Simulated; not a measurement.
# Electron bands of WC

Qusongite (WC) (space group P6̄m2, No. 187), with a = 2.907 Å and c = 2.837 Å. The bands below were computed with PBE and spin–orbit coupling (a plane-wave cutoff of 420 eV and 18 × 18 × 14 k-points). Dots are the computed points. Zero is the Fermi level.

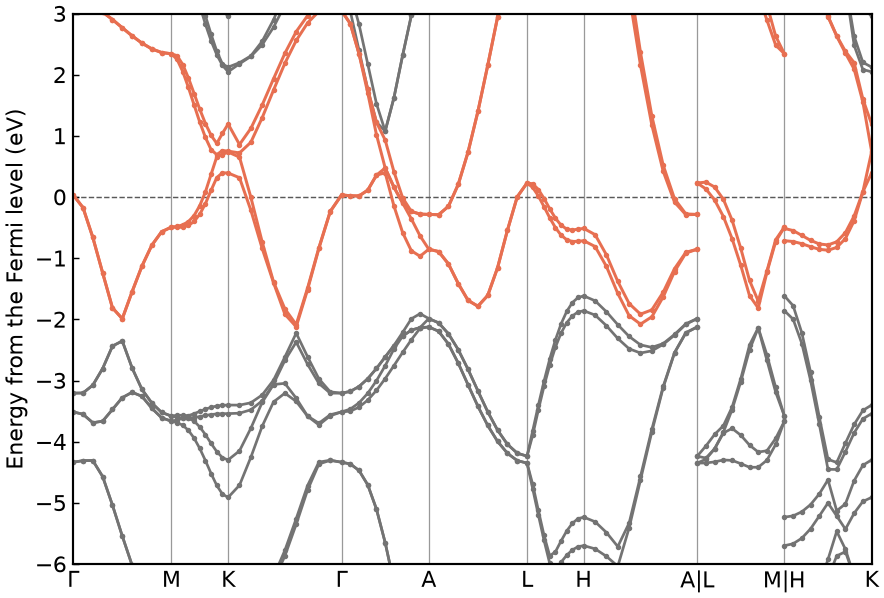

There is no gap: four bands pass through the Fermi level on the path. The lowest of them runs from −2.12 eV between Γ and K (about 40 % of the way from Γ) to 0.40 eV between Γ and A (about 50 % of the way from Γ). Another, higher up, runs from −2.08 eV between Γ and K (about 40 % of the way from Γ) to 0.74 eV at K.

The run (SCF, bands and DOS, PBE, spin-orbit, WC, 2 atoms, k-mesh 18×18×14, cutoff 420 eV, dense mesh 24×24×22) took 63 s on 2 threads of Arm Neoverse V2, shared host.
